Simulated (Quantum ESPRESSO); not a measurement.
# A hop: V_Be in Be₂C

A Be vacancy in Be₂C (Fm3̄m), in a supercell of 81 atoms with charge −2. A path for a Be atom between two relaxed sites was found by the nudged elastic band method with three images, the highest of which climbs to the saddle (PBEsol, Quantum ESPRESSO). Points are images; the line only guides the eye.

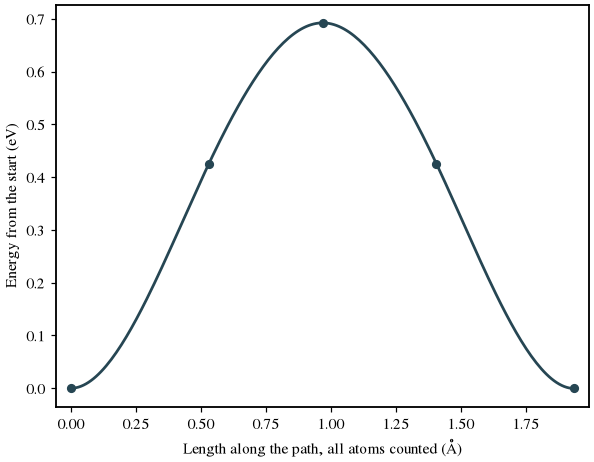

The barrier is 0.69 eV, the same both ways to within 0.01 eV. With an assumed attempt frequency of 10¹³ per second, that means about 19000 hops per second at 400 K. No image-charge correction is applied; it largely cancels along a path at fixed charge. The host's structure is taken as given; whether Be₂C has it at room conditions isn't tested.

Unless a measurement is named, the values are calculated.

Measured cost: 7.8 min on 8 MPI ranks of Arm Neoverse N1, shared host (Quantum ESPRESSO's neb.x, nudged elastic band, PBEsol, Be53C27, 80 atoms, charge -2, cutoff 544.2 eV).

[This study's Quantum ESPRESSO runs used version 7.5.]
